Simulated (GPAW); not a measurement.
# Bands of CaC₂ along high-symmetry lines

CaC₂ (space group I4/mmm, No. 139), with a = 3.869 Å and c = 6.404 Å. The bands below were calculated in GPAW with the LDA functional (a plane-wave cutoff of 600 eV). Dots are the computed points. Zero is the top of the valence band.

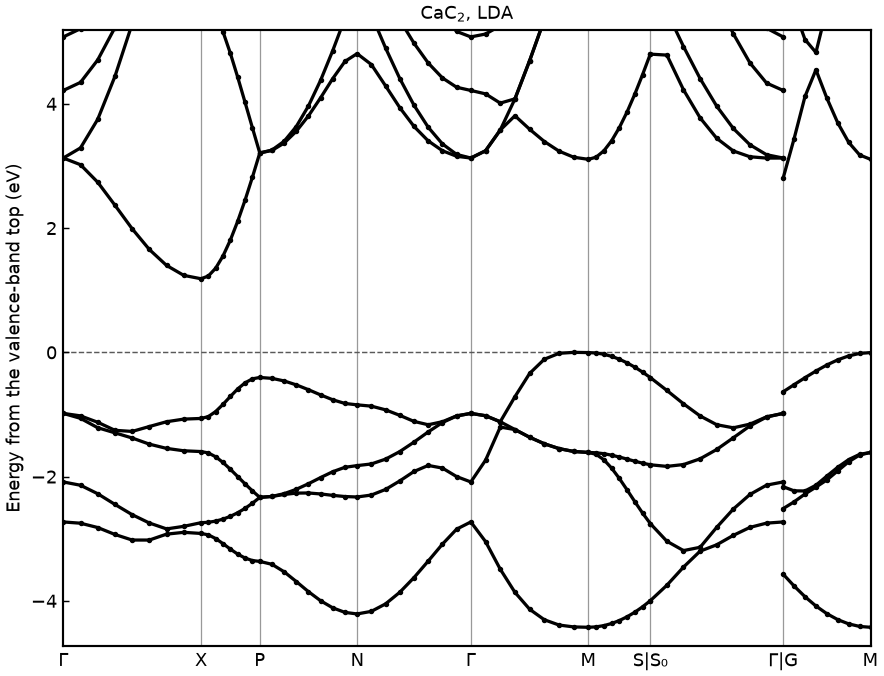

**Where on the path is the highest filled state?** Between M and Γ (about 12 % of the way from M).

**Where is the bottom of the conduction band?** At X.

**Is the gap on this path direct, and how large is it?** Indirect, 1.19 eV; the smallest vertical gap is 2.25 eV.

Gaps from LDA tend to fall short of measured ones, often by a third or more. The run says nothing on whether this crystal structure is the stable one.

Measured cost of this study's runs, whether or not they are used above (GPAW, LDA, CaC2, 3 atoms, cutoff 600 eV), all on 4 MPI ranks of Intel Xeon Platinum 8223CL at 3.00GHz (Skylake/Cascade Lake), shared host:

| run | k-mesh | wall time |
| --- | --- | --- |
| SCF | 8×8×8 | 16 s |
| bands | – | 13 s |

Each time is that of one step. Some steps read the files of earlier runs, which need not all be listed here.
